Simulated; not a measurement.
# ZrO2 (Cubic zirconia, Fm-3m): from the cell to its phonons, part 2 of 3

How does ZrO2 (Cubic zirconia, Fm-3m) vibrate, and is this structure a minimum?

DFT LDA, scalar-relativistic, plane waves, PAW; PAW set soft_1.

So far. Step 3 (Tight relaxation): The forces vanish by symmetry and the pressure is -0.004 GPa, within the tolerances set. The cell now holds 10.58 Å³/atom. The relaxed cell has a = 5.026 Å (conventional setting).

The database entry behind the starting cell differs from later determinations by our own check (about 0.5 % short), so it need not match the best structure at ambient conditions.

## 4. Linear response at the zone centre

The zone centre comes first: it holds the modes that light can see, as far as symmetry allows. The response to a homogeneous field gives the Born charges and the dielectric tensor.

input.yaml

```yaml
crystal:
  lattice:
    - [0.0, 2.5132368854, 2.5132368854]
    - [2.5132368854, 0.0, 2.5132368854]
    - [2.5132368854, 2.5132368854, 0.0]
  atoms:
    - { symbol: Zr, position: [0.0, 0.0, 0.0] }
    - { symbol: O, position: [0.25, 0.25, 0.25] }
    - { symbol: O, position: [0.75, 0.75, 0.75] }
kpoints:
  mp_grid: { grid: [8, 8, 8] }
hamiltonian:
  xc: lda
  pseudopotentials: { kind: paw, paw: { folder: soft_1 }, xc_functional: pbe }
scf:
  occupations: { method: fixed }
output:
  eigenvalues: true
phonons:
  method: dfpt
  dielectric: true
  rigid_motions: translations
```

Command:

```bash
dft run input.yaml --threads 8 --pin off --max-ram 16384MiB --backend cpu --events-out ev --progress --plain --runs-dir out
```

Numbers of over 12 decimals in the logs are rounded to 6 here.

Log:

```text
[...]
Crystal: 3 atoms, lattice volume = 31.749 Å³
Basis set: ecut = 420 eV, 609 PW (Γ), exchange–correlation on 48×48×48 points (8 copies of the dense FFT grid, shifted against one another)
Bands: 16, of which v1, the nominal top of the filled ones, is band 12 counted from 1 (11 counted from 0)
Symmetry: 48 space group operations
k-points: 95 of 512 (irreducible under 4 space group operations, time reversal used)
[...]
SCF iter   1: F=—  HF=-5193.751743 eV  |F-HF|=—  |Δ(HF+E_count)|=         —  Δρ=5.61e-2  dr2=9.29e-1  ethr=3.10e-3  ⟨swp⟩=4.0  Hψ=6719  notcnv=0  defer=190
[...]
SCF iter   9: F=-5193.579285 eV  HF=-5193.579285 eV  |F-HF|=4.55e-12  |Δ(HF+E_count)|=  4.97e-10  Δρ=1.49e-7  dr2=7.95e-12  ethr=1.00e-12  ⟨swp⟩=7.0  Hψ=9961  notcnv=0
SCF 1 converged in 9 iterations: F = -5193.579285 eV  dr2 = 7.95e-12
[...]
DFPT response loops at Γ: preconditioner auto → none (the input reference at scf.mixing.eps_inf says where Resta's filter doesn't serve); β = 0.50; Broyden in place of MSR1
SCF converged after 9 iterations
Free energy (F): -5193.579285 eV
[...]
Internal energy: -5193.579285 eV  (E = F + TS)
E sigma→0 (E₀):  -5193.579285 eV
Fermi energy:    12.358904 eV
[...]
--- Band table (eV; the first three rows and the last of 95) ---
  k-point 0: bands = [... 8 lower, 6.8559, 11.8030, 11.8030, 11.8030, 15.7098, 15.7098, 19.0098, 22.2153]
  k-point 1: bands = [... 8 lower, 7.3149, 11.4274, 11.5001, 11.5001, 16.0287, 16.0287, 19.4762, 21.6399]
  k-point 2: bands = [... 8 lower, 8.3771, 10.6801, 10.9870, 10.9870, 16.4817, 16.4817, 19.3484, 21.4990]
  k-point 94: bands = [... 8 lower, 9.8958, 9.8958, 10.9221, 12.1445, 16.8666, 17.0417, 19.0002, 19.0002]
--- Phonons (Γ-DFPT): 2 representative perturbations + reference, on 95 of 512 k-points (Σ response iterations 6) ---
  k mesh reduced under 4 symmetry operations, with k and −k counted as one. Each operation leaves every solved perturbation unchanged. A smaller set is not considered because the run solves the response to a homogeneous field
  ASR residual: 1.075e-4 → 0.000e0 eV/Å²; symmetrization residual: 9.341e-7 eV/Å²
  ASR residual per site (eV/Å²): 1.07e-4 2.86e-5 2.86e-5
  Γ frequencies (cm⁻¹): 0.00 0.00 0.00 262.41 262.41 262.41 580.30 580.30 580.30
  ε∞ (high-frequency dielectric tensor):
        5.801390    -0.000000    -0.000000
       -0.000000     5.801390     0.000000
       -0.000000    -0.000000     5.801390
  ε⁰ (static dielectric tensor: ions relaxed, cell fixed):
       37.142159     0.000000     0.000000
        0.000000    37.142159    -0.000000
        0.000000    -0.000000    37.142159
  ε⁰ − ε∞ (ionic part):
       31.340769     0.000000     0.000000
        0.000000    31.340769    -0.000000
        0.000000    -0.000000    31.340769
  softest optical mode at Γ: 262.41 cm⁻¹; the repairs (sum rule, projections) moved no ω² at Γ by more than (0.79 cm⁻¹)²
  Born effective charges Z* (e; rows j = field, columns β = displacement):
    site 0:
         5.74332   -0.00000    0.00000
         0.00000    5.74332   -0.00000
        -0.00000    0.00000    5.74332
    site 1:
        -2.87166    0.00000   -0.00000
         0.00000   -2.87166    0.00000
        -0.00000   -0.00000   -2.87166
    site 2:
        -2.87166    0.00000   -0.00000
        -0.00000   -2.87166   -0.00000
         0.00000   -0.00000   -2.87166
  Z* charge neutrality: 1.954e-6 e pre-enforcement
  k-mesh period / interband length: 28.4 Å / 1.39 Å = 20.53 at k = (0.0000, 0.0000, 0.0000), direct gap 3.907 eV — 14 or more, which is no proof of convergence
  optical modes at Γ without the LO–TO term, one row a degenerate level:
      ω (cm⁻¹)  modes    IR ((D/Å)²/amu)
        262.41      3            96.3759
        580.30      3             0.0000
  optical modes at Γ + LO–TO along q̂ = [1.0000, 0.0000, 0.0000]:
      ω (cm⁻¹)  modes    IR ((D/Å)²/amu)
        262.41      2            64.2506
        580.30      3             0.0000
        663.97      1            32.1253
  optical modes at Γ + LO–TO along q̂ = [0.0000, 1.0000, 0.0000]:
      ω (cm⁻¹)  modes    IR ((D/Å)²/amu)
        262.41      2            64.2506
        580.30      3             0.0000
        663.97      1            32.1253
  optical modes at Γ + LO–TO along q̂ = [0.0000, 0.0000, 1.0000]:
      ω (cm⁻¹)  modes    IR ((D/Å)²/amu)
        262.41      2            64.2506
        580.30      3             0.0000
        663.97      1            32.1253
```

Run time: 3.2 s. Hardware: 8 threads of Arm Neoverse V2, shared host; peak memory 0.48 GiB.

Numbers from this step:

```yaml
sum_rule_residual_before_enforcement: 1.07e-4 eV/Å²
miss_of_the_charge_sum_rule: 1.95e-6 e
point_group: m-3m
highest_optical_mode_at_the_zone_centre_no_lo_to_term: 580.3 cm⁻¹
lowest_optical_zone_centre_mode: 262.4 cm⁻¹
mean_high_frequency_dielectric_constant: 5.801
largest_born_charge_third_of_the_trace: 5.743 e
mean_static_dielectric_constant: 37.14
top_of_the_zone_centre_spectrum_with_the_field: 664.0 cm⁻¹
```

Without the LO-TO term. Patterns of degenerate modes are one choice out of their space. Modes at Γ, with each element's share of the kinetic energy:

```tsv
mode	frequency (cm⁻¹)	symmetry	Zr %	O %
1	0.0	acoustic	74	26
2	0.0	acoustic	74	26
3	0.0	acoustic	74	26
4	262.4	T1u	26	74
5	262.4	T1u	26	74
6	262.4	T1u	26	74
7	580.3	T2g	0	100
8	580.3	T2g	0	100
9	580.3	T2g	0	100
```

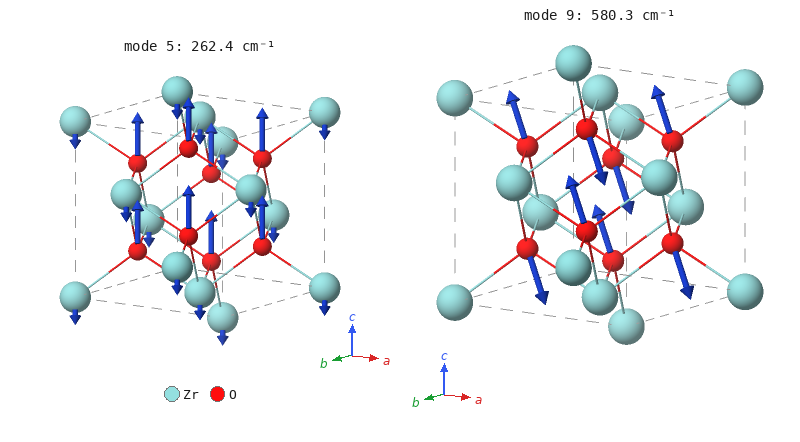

Displacement patterns of modes 5 and 9 at Γ; arrows are exaggerated. Some periodic images of atoms are drawn too.

Optical modes at the zone centre, without and with the macroscopic field of the longitudinal modes; each column is sorted by frequency, so a row need not hold one and the same mode. Modes with and without the field, by row:

```tsv
rank among optical modes	no field (cm⁻¹)	q along (1, 0, 0) (cm⁻¹)
1	262.4	262.4
2	262.4	262.4
3	262.4	580.3
4	580.3	580.3
5	580.3	580.3
6	580.3	664
```

Born charge (rows field, columns displacement) (e), principal values of the symmetric part by kind of site:

```tsv
atom	atoms with these values	low	middle	high	mean
Zr1	1	5.74	5.74	5.74	5.74
O2	2	-2.87	-2.87	-2.87	-2.87
```

In full for O2:

```
-2.87  0.00  0.00
 0.00 -2.87  0.00
 0.00  0.00 -2.87
```

High-frequency dielectric tensor:

```
5.80 0.00 0.00
0.00 5.80 0.00
0.00 0.00 5.80
```

Static dielectric tensor (ions relaxed, fixed cell):

```
37.14  0.00  0.00
 0.00 37.14  0.00
 0.00  0.00 37.14
```

Transverse modes. Lines of the infrared spectrum (strongest = 100):

```tsv
position (cm⁻¹)	label	relative intensity
262	T1u	100
580	T2g	0.0
```

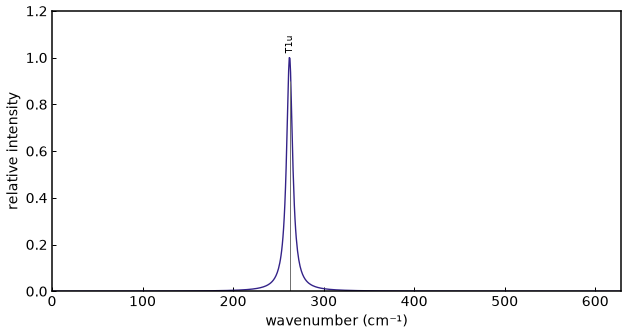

The infrared spectrum, broadened with Lorentzians of width 8 cm⁻¹; bars mark the lines.

Before it was imposed, the acoustic sum rule was missed by 1.1e-4 eV/Å² and the charge sum rule by 2.0e-6 e. Small misses are needed for a sound result but don't prove that mesh and cutoff are converged. The lowest optical mode is real, 262 cm⁻¹.

## 5. The dispersion

Stability and thermal properties need the whole zone. Linear response on a 4×4×4 q mesh gives force constants as far as a supercell of that size would, and the tensors from the zone-centre run are typed in so that the long-range dipole term is interpolated apart.

input.yaml, the sections that differ from step 4:

```yaml
phonons:
  method: dfpt
  qmesh: [4, 4, 4]
  temperatures: { t_max: 1000, t_step: 50 }
  qpath:
    path:
      - [[0.0, 0.0, 0.0], [0.5, 0.0, 0.5], [0.625, 0.25, 0.625]]
      - [[0.375, 0.375, 0.75], [0.0, 0.0, 0.0], [0.5, 0.5, 0.5], [0.5, 0.25, 0.75], [0.5, 0.0, 0.5]]
    npoints: 10
  non_analytic_term:
    high_frequency_dielectric_tensor: [[5.8014, 0.0, 0.0], [0.0, 5.8014, 0.0], [0.0, 0.0, 5.8014]]
    born_effective_charges:
      - { species: Zr, tensor: [[5.7433, 0.0, 0.0], [0.0, 5.7433, 0.0], [0.0, 0.0, 5.7433]] }
      - { species: O, tensor: [[-2.8717, 0.0, 0.0], [0.0, -2.8717, 0.0], [0.0, 0.0, -2.8717]] }
      - { species: O, tensor: [[-2.8717, 0.0, 0.0], [0.0, -2.8717, 0.0], [0.0, 0.0, -2.8717]] }
    source: "zone-centre run at this cell"
# crystal, kpoints, hamiltonian, scf, output: as in step 4
```

Log:

```text
Warning: phonons: the dynamical matrix that this run interpolates holds no multipole term above the dipole-dipole one, and a site of this crystal is no centre of inversion, so its interpolated transverse optical and acoustic branches and sound speeds can stay off near Gamma, and the density of states and the thermodynamics with them. What a run solves at a wave vector of phonons.qpoints, Gamma apart, where the deck admits one, is free of this, and under fd what a larger phonons.supercell samples
[...]
Crystal: 3 atoms, lattice volume = 31.749 Å³
Basis set: ecut = 420 eV, 609 PW (Γ), exchange–correlation on 48×48×48 points (8 copies of the dense FFT grid, shifted against one another)
Bands: 16, of which v1, the nominal top of the filled ones, is band 12 counted from 1 (11 counted from 0)
Symmetry: 48 space group operations
k-points: 29 of 512
[...]
SCF iter   1: F=—  HF=-5193.751765 eV  |F-HF|=—  |Δ(HF+E_count)|=         —  Δρ=5.61e-2  dr2=9.30e-1  ethr=3.10e-3  ⟨swp⟩=4.0  Hψ=2056  notcnv=0  defer=58
[...]
SCF iter   9: F=-5193.579285 eV  HF=-5193.579285 eV  |F-HF|=5.46e-12  |Δ(HF+E_count)|=  5.22e-10  Δρ=1.52e-7  dr2=8.47e-12  ethr=1.00e-12  ⟨swp⟩=6.9  Hψ=3043  notcnv=0
SCF 1 converged in 9 iterations: F = -5193.579285 eV  dr2 = 8.47e-12
[...]
NSCF: frozen V_eff on 29 k-points
[...]
DFPT response loops at q = (0, 0, 0) (fractional): preconditioner auto → none (the input reference at scf.mixing.eps_inf says where Resta's filter doesn't serve); β = 0.50; Broyden in place of MSR1
[...]
SCF converged after 9 iterations
Free energy (F): -5193.579285 eV
[...]
Internal energy: -5193.579285 eV  (E = F + TS)
E sigma→0 (E₀):  -5193.579285 eV
Fermi energy:    12.358904 eV
[...]
--- Band table (eV; the first three rows and the last of 29) ---
  k-point 0: bands = [... 8 lower, 6.8559, 11.8030, 11.8030, 11.8030, 15.7098, 15.7098, 19.0098, 22.2153]
  k-point 1: bands = [... 8 lower, 7.3149, 11.4274, 11.5001, 11.5001, 16.0287, 16.0287, 19.4762, 21.6399]
  k-point 2: bands = [... 8 lower, 8.3771, 10.6801, 10.9870, 10.9870, 16.4817, 16.4817, 19.3484, 21.4990]
  k-point 28: bands = [... 8 lower, 9.8958, 9.8958, 10.9221, 12.1445, 16.8666, 17.0417, 19.0002, 19.0002]
--- Phonons (Γ-DFPT): 2 representative perturbations + reference (Σ response iterations 6) ---
  ASR residual: 1.131e-4 → 0.000e0 eV/Å²; symmetrization residual: 1.385e-6 eV/Å²
  ASR residual per site (eV/Å²): 1.13e-4 2.81e-5 2.81e-5
  Γ frequencies (cm⁻¹): 0.00 0.00 0.00 262.41 262.41 262.41 580.30 580.30 580.30
--- Phonons (arbitrary-q DFPT): 8 irreducible q on the 4×4×4 mesh ---
  q = [0.0000, 0.0000, 0.0000] (star 1, of the zone-centre solve; hermiticity 2.43e-7, symmetrization 1.74e-13): -0.00 -0.00 -0.00 262.41 262.41 262.41 580.30 580.30 580.30
  q = [0.0000, 0.0000, 0.2500] (star 8, 2 solved perturbations on 288 of 512 k-point pairs; hermiticity 8.71e-8, symmetrization 4.35e-8): 107.83 107.83 198.35 330.75 330.75 538.41 555.91 555.91 637.79
[...]
q = [0.0000, 0.2500, 0.2500] (star 6, 4 solved perturbations in 528 linear systems a pass and spin channel, the states on 164 of 512 k-point pairs; hermiticity 3.86e-8, symmetrization 2.81e-8): 104.37 104.37 268.72 270.43 270.43 436.71 575.09 575.09 676.59
[...]
sum rule: each row above includes the acoustic sum rule's correction from the zone centre's row sums; it moved no ω² by more than (0.69 cm⁻¹)²
  mesh force constants: q→R imaginary residual 5.56e-18; ASR residual 1.131e-4 → 0.000e0 eV/Å²; symmetrization residual 1.421e-14 eV/Å²
  interpolated dispersion: 63 rows × 9 modes
  density of states and harmonic sums: on the 24×24×24 q-mesh, interpolated from the force constants of a 4×4×4 supercell (with the dipole–dipole term of supplied tensors)
  largest difference from the sums on the solved wave vectors: F 9.06e-3 eV, S 1.16e-5 and C_V 3.54e-6 eV/K
  zero-point energy: 0.206324 eV/cell   skipped modes (ω ≤ 0): 36, of them read as no rigid motion or as one in doubt: 33 (6.532e-2 modes/cell left out, lowest -193.03 cm⁻¹)   left out of the sums: 7.28e-3 of the cell's modes: C_V's classical limit lies that fraction below 3 k_B per atom; for a crystal, a wire or a layer, F and S can be off by more, and a phonons.interpolated_qmesh denser along its periods is the remedy for the sampling
```

It took 26 s on 8 threads; peak memory 0.9 GiB.

Numbers from this step:

```
sum-rule residual before enforcement                    : 1.13e-4 eV/Å²
lowest frequency on the path                            : -193.0 cm⁻¹
highest frequency on the path or at a solved wavevector : 691.8 cm⁻¹
lowest mode on the q mesh (acoustic modes at Γ apart)   : -193.0 cm⁻¹
```

Frequencies (cm⁻¹) solved at each irreducible wavevector; negative means imaginary. Frequencies by wavevector, by row:

```tsv
q in reciprocal lattice units	star	mode 1	mode 2	mode 3	mode 4	mode 5	mode 6	mode 7	mode 8	mode 9
0 0 0	1	0	0	0	262.4	262.4	262.4	580.3	580.3	580.3
0 0 0.25	8	107.8	107.8	198.3	330.8	330.8	538.4	555.9	555.9	637.8
0 0 -0.5	4	126.3	126.3	266.8	408.2	408.2	515.1	515.3	515.3	593.6
0 0.25 0.25	6	104.4	104.4	268.7	270.4	270.4	436.7	575.1	575.1	676.6
0 0.25 -0.5	24	131.2	175.3	246.1	298	359	368.9	543.8	568.6	660.2
0 0.25 -0.25	12	128.4	160	249.4	265.2	429.3	457.4	481.1	585.2	640.4
0 -0.5 -0.5	3	-193	137.9	137.9	318.7	318.7	359.4	562.5	562.5	691.8
0.25 -0.5 -0.25	6	89.6	143.5	256.4	263	263	467.2	467.2	601.1	666.5
```

Interpolated from a 4×4×4 q mesh, with the LO-TO term (at Γ the limit along the path; where Γ stands inside the path, tables give the limit on arrival). The phonon branches at the labelled points (cm⁻¹):

```tsv
point	branch 1	branch 2	branch 3	branch 4	branch 5	branch 6	branch 7	branch 8	branch 9
Γ	0	0	0	262	262	580	580	580	664
X	-193	138	138	319	319	359	562	562	692
U	35	132	214	287	353	378	536	572	673
jump to K	35	132	214	287	353	378	536	572	673
Γ	0	0	0	262	262	580	580	580	664
L	126	126	267	408	408	515	515	515	594
W	90	144	256	263	263	467	467	601	666
X	-193	138	138	319	319	359	562	562	692
```

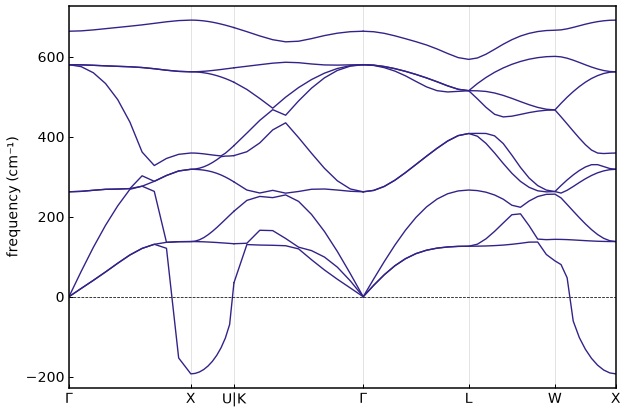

Phonon branches along the path.

The phonon density of states has structure finer than the step of the table below, so its rows give means over 50 cm⁻¹, whole bins alone (the curve runs from -195 to 695 cm⁻¹). Peaks (cm⁻¹: height): 135.0: 0.0501, 275.0: 0.0260, 575.0: 0.0475, 665.0: 0.0203.

Tetrahedra on a 24×24×24 mesh, mean over bins of 10 cm-1. Interpolated from a 4×4×4 q mesh. Table of phonon density of states by wavenumber; means over each step:

```tsv
wavenumber (cm⁻¹)	phonon density of states (1/cm⁻¹/cell)
-150	4.1e-4
-100	4.1e-4
-50	3.0e-4
0	3.5e-4
50	0.00163
100	0.0113
150	0.0241
200	0.00717
250	0.0185
300	0.0196
350	0.0129
400	0.0109
450	0.00868
500	0.0114
550	0.0206
600	0.0133
650	0.0158
```

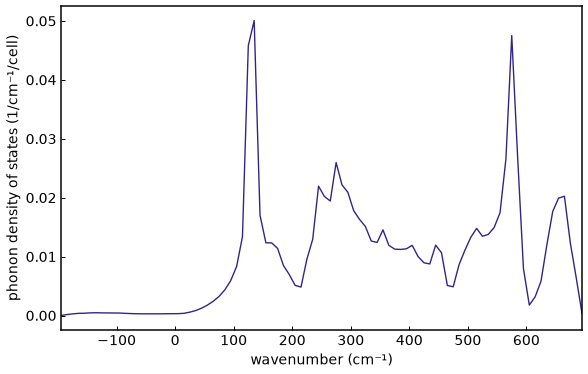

Phonon density of states, plotted against wavenumber.

The partial phonon density of states has structure finer than the step of the table below, so its rows give means over 50 cm⁻¹, whole bins alone (the curve runs from -198 to 722 cm⁻¹). Peaks (cm⁻¹: height): O 282.5: 0.0154, 577.6: 0.0386, 658.6: 0.0184; Zr 132.1: 0.0472, 247.8: 0.0142.

Phonopy on the run's constants, 19x19x19 mesh, Gaussian sigma 6.6 cm-1. Interpolated from a 4×4×4 q mesh. The partial phonon density of states by wavenumber; means over each step; values in 1/cm⁻¹/cell:

```tsv
wavenumber (cm⁻¹)	O	Zr
-150	4.5e-4	1.2e-6
-100	4.3e-4	6.5e-6
-50	4.6e-4	1.6e-5
0	8.8e-5	4.1e-5
50	5.1e-4	9.9e-4
100	0.00173	0.00966
150	0.00271	0.0213
200	0.00166	0.00583
250	0.00750	0.0109
300	0.0132	0.00615
350	0.0101	0.00284
400	0.0103	6.2e-4
450	0.00847	3.2e-4
500	0.0112	7.8e-5
550	0.0206	5.7e-5
600	0.0135	1.1e-4
650	0.0144	0.00102
```

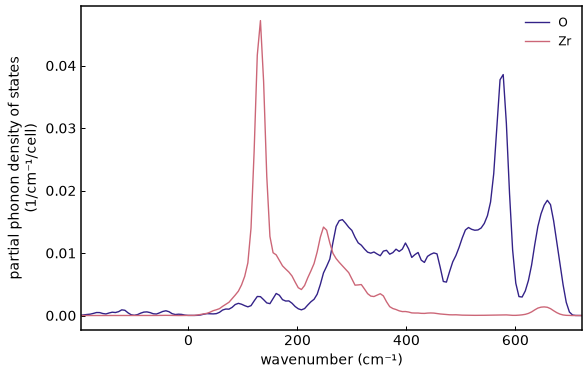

Partial phonon density of states against wavenumber.

Symmetry leaves 8 wavevectors to solve. The lowest mode among them, the acoustic zeros apart, lies at q = (0, -0.5, -0.5) and is imaginary, 193.0i cm⁻¹, so the energy falls along it.

(Part 2 of 3 ends here.)

[Logs are printed without paths, hosts, clocks, repeated set-up lines and the standing remarks that a program may print on its own settings, such as how far it seeks lower states.]

[Hosts, paths, dates, database ids (printed as entryN), source tags and the programs' standing remarks are cut or masked in the printed files.]
